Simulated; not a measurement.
# AlGaH (doublet): one geometry, many settings at scale of all distances = 1.000

What do other methods and options give for AlGaH (doublet) at this geometry, and how long do they take?

The runs use an electronic-structure code, Gaussian basis; the settings change from run to run.

21 further runs of the same task are left out: 2 for a known fault of the program, 12 that didn't finish, 7 set aside as unsound or not needed.

### Step 1. The system

The geometry derives from a PBE0/def2-TZVP stationary point (not a proven minimum). All distances are scaled together. No spin-orbit coupling is included. The filled d shell of Ga may be among the frozen orbitals whatever the setting's name suggests; the logs give the count.

3 atoms, charge 0, spin multiplicity 2.

Atoms are counted from 1 here; the program's logs count them from 0.

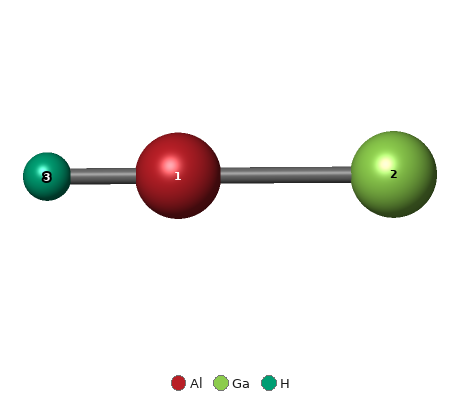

The structure; aluminium red, gallium green, hydrogen teal; atoms are numbered from 1 in the order of the file.

### Step 2. HF/def2-mTZVP

Contents of in.yaml:

```yaml
crystal:
  periodic: [false, false, false]
  atoms:
    - {symbol: Al, position_ang: [0.000000, 0.000000, 0.349567]}
    - {symbol: Ga, position_ang: [0.000000, 0.000000, -2.320933]}
    - {symbol: H, position_ang: [0.000000, 0.000000, 1.971367]}
basis:
  gaussian: {orbitals: def2-mTZVP}
magnetization: {spin_polarized: false, initial_magnetization: 1}
hamiltonian: {xc: hf}
output: {orbitals: {seedname: orbitals}}
```

The run is started by

```console
$ dft run in.yaml --threads 1 --pin off --events-out ev --progress --plain --max-ram 2393MiB
```

The log of the run:

```text
Functional definition: HF
  name "HF"
  cite "Fock, Z. Phys. 61, 126 (1930) doi:10.1007/BF01340294"
  parent pbe
  exchange = exact_x
  correlation = 0
558 factors; integrals over basis functions are off by at most 6.2e-4 eV
mean field evaluation 1: about -58930.7406 eV, gradient 7.6e0 eV
mean field evaluation 2: about -58930.7966 eV, gradient 7.7e0 eV
mean field evaluation 4: about -58931.3495 eV, gradient 1.9e0 eV
mean field evaluation 8: about -58931.3704 eV, gradient 2.7e-1 eV
mean field evaluation 16: about -58909.3032 eV, gradient 1.0e2 eV
mean field evaluation 32: about -58928.9917 eV, gradient 1.1e0 eV
mean field evaluation 64: about -58931.3501 eV, gradient 1.9e0 eV
mean field -58931.37571952 eV, -2165.6881125711 hartree, gradient 1.6e-5 eV, S^2 0.750000; 0 other end points of the search recorded, 0 dependent functions left out
reference -58931.37571952 eV, -2165.6881125711 hartree; 23, 22 occupied and 38, 39 virtual orbitals, 558 factors
Total energy: -58931.37571952 eV, -2165.6881125711 hartree
```

It took 1 s on 1 thread of Arm Neoverse V1, shared host.

### Step 3. BCCD on UHF/6-31G

Contents of in.yaml:

```yaml
crystal:
  periodic: [false, false, false]
  atoms:
    - {symbol: Al, position_ang: [0.000000, 0.000000, 0.349567]}
    - {symbol: Ga, position_ang: [0.000000, 0.000000, -2.320933]}
    - {symbol: H, position_ang: [0.000000, 0.000000, 1.971367]}
basis:
  gaussian: {orbitals: 6-31G}
magnetization: {spin_polarized: true, initial_magnetization: 1}
correlation: {method: bccd, electrons: outside_noble_gas}
accuracy: high
scf: {omitted_lower_state_checks: [cluster_reference]}
```

Launched as before.

The log of the run:

```text
Functional definition: HF
  name "HF"
  cite "Fock, Z. Phys. 61, 126 (1930) doi:10.1007/BF01340294"
  parent pbe
  exchange = exact_x
  correlation = 0
these checks for a lower state are left out or cut short: cluster_reference
728 factors; integrals over basis functions are off by at most 1.3e-8 eV
mean field evaluation 1: about -58921.3235 eV, gradient 4.7e0 eV
mean field evaluation 2: about -58921.3482 eV, gradient 4.7e0 eV
mean field evaluation 4: about -58921.7973 eV, gradient 8.4e-1 eV
mean field evaluation 8: about -58921.8216 eV, gradient 1.8e-1 eV
mean field evaluation 16: about -58921.8274 eV, gradient 2.2e-8 eV
mean field evaluation 32: about -58921.6565 eV, gradient 2.5e0 eV
mean field evaluation 64: about -58921.6279 eV, gradient 1.6e0 eV
mean field -58921.82740509 eV, -2165.3372184880 hartree, gradient 2.2e-8 eV, S^2 0.761539; 8 other end points of the search recorded, 0 dependent functions left out
19 core orbitals not correlated: weight in the atoms' cores, before any rotation towards them, 0.999 or more for the frozen orbitals, at most 0.000 for the correlated occupied ones
reference -58921.82740509 eV, -2165.3372184880 hartree; 4, 3 occupied and 21, 22 virtual orbitals, 728 factors
second order -1.49386603 eV of doubles, -0.00000000 eV of singles
cycle   1  -1.93115353 eV  change   -4.4e-1 eV  update   7.9e-2
cycle   2  -2.18012090 eV  change   -2.5e-1 eV  update   3.7e-2
cycle   3  -2.18836707 eV  change   -8.2e-3 eV  update   1.2e-2
cycle   4  -2.19272271 eV  change   -4.4e-3 eV  update   6.0e-3
cycle   5  -2.19349866 eV  change   -7.8e-4 eV  update   3.4e-3
cycle   6  -2.19155462 eV  change    1.9e-3 eV  update   1.4e-3
cycle   7  -2.19211218 eV  change   -5.6e-4 eV  update   5.6e-4
cycle   8  -2.19240450 eV  change   -2.9e-4 eV  update   2.4e-4
cycle   9  -2.19214549 eV  change    2.6e-4 eV  update   9.3e-5
cycle  10  -2.19222247 eV  change   -7.7e-5 eV  update   4.4e-5
cycle  11  -2.19220998 eV  change    1.2e-5 eV  update   2.0e-5
cycle  12  -2.19221407 eV  change   -4.1e-6 eV  update   8.6e-6
cycle  13  -2.19220908 eV  change    5.0e-6 eV  update   3.9e-6
cycle  14  -2.19220884 eV  change    2.3e-7 eV  update   1.5e-6
cycle  15  -2.19220935 eV  change   -5.1e-7 eV  update   7.6e-7
cycle  16  -2.19220952 eV  change   -1.7e-7 eV  update   3.6e-7
cycle  17  -2.19220947 eV  change    5.0e-8 eV  update   1.4e-7
cycle  18  -2.19220951 eV  change   -4.0e-8 eV  update   6.4e-8
cycle  19  -2.19220953 eV  change   -2.2e-8 eV  update   3.8e-8
cycle  20  -2.19220954 eV  change   -1.3e-8 eV  update   2.9e-8
cycle  21  -2.19220954 eV  change  -3.1e-11 eV  update   5.7e-8
cycle  22  -2.19220955 eV  change   -1.2e-8 eV  update   2.3e-8
cycle  23  -2.19220956 eV  change   -4.8e-9 eV  update   7.4e-9
cycle  24  -2.19220956 eV  change  -8.2e-10 eV  update   2.9e-9
cycle  25  -2.19220956 eV  change   4.3e-10 eV  update   1.2e-9
cycle  26  -2.19220956 eV  change   2.9e-10 eV  update  6.1e-10
Total energy: -58924.01961465 eV, -2165.4177807033 hartree
Checks for a lower state left out: cluster_reference
```

It took 2.7 s on 1 thread of Arm Neoverse V1, shared host.

From the report: ⟨S²⟩ of the determinant 0.762 (pure doublet: 0.75); correlation -2.1922 eV; largest double amplitude 0.08.

### Step 4. MP2 on ROHF/cc-pVDZ

Contents of in.yaml:

```yaml
crystal:
  periodic: [false, false, false]
  atoms:
    - {symbol: Al, position_ang: [0.000000, 0.000000, 0.349567]}
    - {symbol: Ga, position_ang: [0.000000, 0.000000, -2.320933]}
    - {symbol: H, position_ang: [0.000000, 0.000000, 1.971367]}
basis:
  gaussian: {orbitals: cc-pVDZ}
magnetization: {spin_polarized: false, initial_magnetization: 1}
correlation: {method: mp2, electrons: all}
accuracy: high
```

The command is unchanged.

The log of the run:

```text
Functional definition: HF
  name "HF"
  cite "Fock, Z. Phys. 61, 126 (1930) doi:10.1007/BF01340294"
  parent pbe
  exchange = exact_x
  correlation = 0
958 factors; integrals over basis functions are off by at most 4.4e-9 eV
mean field evaluation 1: about -58930.0275 eV, gradient 7.3e0 eV
mean field evaluation 2: about -58930.0305 eV, gradient 7.3e0 eV
mean field evaluation 4: about -58930.5779 eV, gradient 1.0e0 eV
mean field evaluation 8: about -58930.5965 eV, gradient 9.8e-3 eV
mean field evaluation 16: about -58930.4553 eV, gradient 2.7e0 eV
mean field -58930.59646404 eV, -2165.6594754604 hartree, gradient 2.1e-8 eV, S^2 0.750000; 2 other end points of the search recorded, 0 dependent functions left out
mean field evaluation 32: about -58930.6379 eV, gradient 7.0e-1 eV
mean field evaluation 64: about -58930.6533 eV, gradient 4.9e-1 eV
reference -58930.59646404 eV, -2165.6594754604 hartree; 23, 22 occupied and 27, 28 virtual orbitals, 958 factors
second order -3.39684373 eV of doubles, -0.03080250 eV of singles
Total energy: -58934.02411027 eV, -2165.7854391362 hartree
```

Run time: 3.5 s. Hardware: 1 thread of Arm Neoverse V1, shared host.

### Step 5. CASSCF(3,6)/def2-SVP

Edit in.yaml of step 4 so:

```diff
@@ -7,5 +7,4 @@
 basis:
-  gaussian: {orbitals: cc-pVDZ}
+  gaussian: {orbitals: def2-SVP, point_charges: [{charge: -1.00, position_ang: [4.591, -0.873, 0.744]}]}
 magnetization: {spin_polarized: false, initial_magnetization: 1}
-correlation: {method: mp2, electrons: all}
-accuracy: high
+correlation: {active_space: {window: {electrons: 3, orbitals: 6}}}
```

Launched as before.

The log of the run:

```text
Functional definition: HF
  name "HF"
  cite "Fock, Z. Phys. 61, 126 (1930) doi:10.1007/BF01340294"
  parent pbe
  exchange = exact_x
  correlation = 0
530 factors; integrals over basis functions are off by at most 1.1e-3 eV
mean field evaluation 1: about -58922.2894 eV, gradient 7.0e0 eV
mean field evaluation 2: about -58922.2921 eV, gradient 7.0e0 eV
mean field evaluation 4: about -58922.7564 eV, gradient 1.2e0 eV
mean field evaluation 8: about -58922.7684 eV, gradient 1.3e-1 eV
mean field evaluation 16: about -58922.4861 eV, gradient 2.5e0 eV
mean field evaluation 32: about -58922.7695 eV, gradient 8.4e-2 eV
mean field evaluation 64: about -58922.6251 eV, gradient 3.9e-1 eV
mean field -58922.76962008 eV, -2165.3718442502 hartree, gradient 2.7e-6 eV, S^2 0.750000; 7 other end points of the search recorded, 0 dependent functions left out
reference -58922.76962008 eV, -2165.3718442502 hartree; 23, 22 occupied and 32, 33 virtual orbitals, 530 factors
state -58923.65896927 eV, -2165.4045272300 hartree
Total energy: -58923.65896927 eV, -2165.4045272300 hartree
```

Wall time 5 s (1 thread of Arm Neoverse V1, shared host).

From the report: 90 determinants; active occupations 1.91, 1.00, 0.05, 0.03, 0.02, 0.00.

### Step 6. CCSDT/6-31G

Contents of in.yaml:

```yaml
crystal:
  periodic: [false, false, false]
  atoms:
    - {symbol: Al, position_ang: [0.000000, 0.000000, 0.349567]}
    - {symbol: Ga, position_ang: [0.000000, 0.000000, -2.320933]}
    - {symbol: H, position_ang: [0.000000, 0.000000, 1.971367]}
basis:
  gaussian: {orbitals: 6-31G}
magnetization: {spin_polarized: true, initial_magnetization: 1}
hamiltonian: {xc: {name: B3LYP}}
correlation: {method: ccsdt, electrons: valence}
```

Launched as before.

The log of the run:

```text
Functional definition: B3LYP
  name "B3LYP"
  cite "Stephens, Devlin, Chabalowski & Frisch, J. Phys. Chem. 98, 11623 (1994) doi:10.1021/j100096a001"
  cite "Becke, Phys. Rev. A 38, 3098 (1988) doi:10.1103/PhysRevA.38.3098"
  cite "Lee, Yang & Parr, Phys. Rev. B 37, 785 (1988) doi:10.1103/PhysRevB.37.785"
  cite "Vosko, Wilk & Nusair, Can. J. Phys. 58, 1200 (1980) doi:10.1139/p80-159"
  parameter a0 = 0.2
  parameter ax = 0.72
  parameter ac = 0.81
  exchange = (1 - a0 - ax)*slater_x + ax*b88_x + a0*exact_x
  correlation = (1 - ac)*vwn_rpa_c + ac*lyp_c
720 factors; integrals over basis functions are off by at most 8.6e-8 eV
mean field evaluation 1: about -58980.8765 eV, gradient 7.1e0 eV
mean field evaluation 2: about -58980.8903 eV, gradient 7.1e0 eV
mean field evaluation 4: about -58981.2227 eV, gradient 1.7e0 eV
mean field evaluation 8: about -58981.2480 eV, gradient 9.9e-2 eV
mean field evaluation 16: about -58981.2482 eV, gradient 1.0e-4 eV
mean field evaluation 32: about -58981.2416 eV, gradient 2.1e-1 eV
mean field -58981.24818493 eV, -2167.5208918703 hartree, gradient 3.2e-6 eV, S^2 0.751178; 4 other end points of the search recorded, 0 dependent functions left out
14 core orbitals not correlated: weight in the atoms' cores, before any rotation towards them, 1.000 or more for the frozen orbitals, at most 0.000 for the correlated occupied ones
reference -58921.48638396 eV, -2165.3246861925 hartree; 9, 8 occupied and 21, 22 virtual orbitals, 720 factors
second order -6.30612984 eV of doubles, -0.21174478 eV of singles
cycle   1  -6.26151949 eV  change    2.5e-1 eV  update   8.6e-2
cycle   2  -6.68705288 eV  change   -4.3e-1 eV  update   4.1e-2
cycle   3  -6.74804658 eV  change   -6.1e-2 eV  update   2.0e-2
cycle   4  -6.73811471 eV  change    9.9e-3 eV  update   7.3e-3
cycle   5  -6.74524453 eV  change   -7.1e-3 eV  update   4.1e-3
cycle   6  -6.74940966 eV  change   -4.2e-3 eV  update   2.0e-3
cycle   7  -6.74864446 eV  change    7.7e-4 eV  update   1.1e-3
cycle   8  -6.74782083 eV  change    8.2e-4 eV  update   6.3e-4
cycle   9  -6.74808615 eV  change   -2.7e-4 eV  update   3.1e-4
cycle  10  -6.74829412 eV  change   -2.1e-4 eV  update   1.6e-4
cycle  11  -6.74814721 eV  change    1.5e-4 eV  update   6.5e-5
cycle  12  -6.74813289 eV  change    1.4e-5 eV  update   3.3e-5
cycle  13  -6.74815729 eV  change   -2.4e-5 eV  update   1.6e-5
cycle  14  -6.74814225 eV  change    1.5e-5 eV  update   7.2e-6
cycle  15  -6.74814620 eV  change   -3.9e-6 eV  update   3.5e-6
cycle  16  -6.74815014 eV  change   -3.9e-6 eV  update   1.8e-6
cycle  17  -6.74815004 eV  change    1.0e-7 eV  update   9.5e-7
Total energy: -58928.23453399 eV, -2165.5726761322 hartree
```

Run time: 13 s. Hardware: 1 thread of Arm Neoverse V1, shared host.

From the report: ⟨S²⟩ of the determinant 0.751 (pure doublet: 0.75); correlation -6.7482 eV; T1 0.015; largest double amplitude 0.09. The orbitals are Kohn-Sham ones, so correlation energy and T1 don't compare with those on Hartree-Fock orbitals.

### Step 7. NEVPT2(5,8)/6-31G

Contents of in.yaml:

```yaml
crystal:
  periodic: [false, false, false]
  atoms:
    - {symbol: Al, position_ang: [0.000000, 0.000000, 0.349567]}
    - {symbol: Ga, position_ang: [0.000000, 0.000000, -2.320933]}
    - {symbol: H, position_ang: [0.000000, 0.000000, 1.971367]}
basis:
  gaussian: {orbitals: 6-31G, point_charges: [{charge: -0.50, position_ang: [4.752, -0.014, 0.174]}]}
magnetization: {spin_polarized: false, initial_magnetization: 1}
correlation: {method: sc_nevpt2, electrons: outside_noble_gas, active_space: {window: {electrons: 5, orbitals: 8}}}
accuracy: high
output: {forces: true}
```

The command is unchanged.

The log of the run:

```text
Functional definition: HF
  name "HF"
  cite "Fock, Z. Phys. 61, 126 (1930) doi:10.1007/BF01340294"
  parent pbe
  exchange = exact_x
  correlation = 0
728 factors; integrals over basis functions are off by at most 1.3e-8 eV
mean field evaluation 1: about -58921.4728 eV, gradient 6.3e0 eV
mean field evaluation 2: about -58921.4958 eV, gradient 6.4e0 eV
mean field evaluation 4: about -58921.9112 eV, gradient 1.2e0 eV
mean field evaluation 8: about -58921.9260 eV, gradient 2.9e-1 eV
mean field evaluation 16: about -58921.9338 eV, gradient 8.9e-8 eV
mean field evaluation 32: about -58921.9337 eV, gradient 8.4e-2 eV
mean field -58921.93380660 eV, -2165.3411286714 hartree, gradient 8.9e-8 eV, S^2 0.750000; 6 other end points of the search recorded, 0 dependent functions left out
reference -58921.93380660 eV, -2165.3411286714 hartree; 23, 22 occupied and 21, 22 virtual orbitals, 728 factors
state -58923.22312468 eV, -2165.3885102367 hartree
state -58923.22312468 eV, -2165.3885102367 hartree; corrected -58923.91978172 eV, -2165.4141119107 hartree
the calculation of the forces begins
Total energy: -58923.91978172 eV, -2165.4141119107 hartree
Atom 0 at     0.000000     0.000000     0.349567 Å, force     0.051053    -0.000150     0.214872 eV/Å
Atom 1 at     0.000000     0.000000    -2.320933 Å, force     0.030188    -0.000089    -0.500037 eV/Å
Atom 2 at     0.000000     0.000000     1.971367 Å, force    -0.009329     0.000027     0.302656 eV/Å
Dipole moment:     0.117156    -0.000345    -0.063584 e Å
```

Wall time 12 s (1 thread of Arm Neoverse V1, shared host).

From the report: 1,568 determinants; active occupations 1.95, 1.90, 0.98, 0.05, 0.05, 0.04, 0.02, 0.01.

[end of part 1 of 2]
